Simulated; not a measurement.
# Relaxation around a Cu interstitial in MgO

A Cu interstitial in MgO, a crystal with space group Fm3̄m: charge state +2, in a supercell of 55 atoms whose total spin moment was set to 1 μB. The atoms were relaxed with r²SCAN.

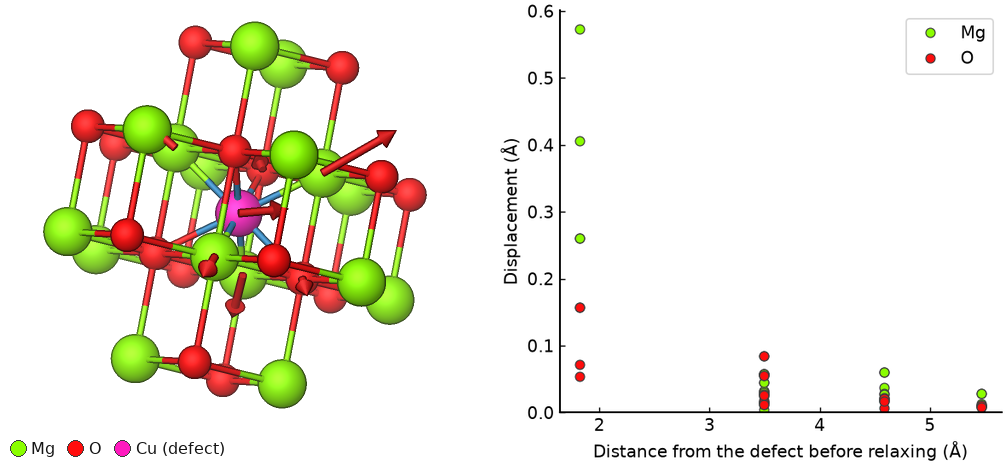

Left: the surroundings of the defect before relaxing, with arrows 3 times as long as the displacements. Right: how far each other atom moves.

The nearest neighbours of the Cu atom are four O and four Mg. Their distance from it grows from 1.82 to 2.06 Å on average. They don't all do so alike: afterwards they lie between 1.81 and 2.28 Å away. Cu itself leaves the site's centre by 0.34 Å. The largest displacement of another atom is 0.57 Å; beyond 4.5 Å, half the shortest distance between a defect and its periodic image, no atom moves by more than 0.07 Å.

The run (relaxation of atoms, r2SCAN, spin-polarised, Mg27CuO27, 55 atoms, charge +2, k-mesh 1×1×1, cutoff 500 eV) took 8.9 min on 4 threads of Intel Xeon 6975P-C (Granite Rapids), shared host.
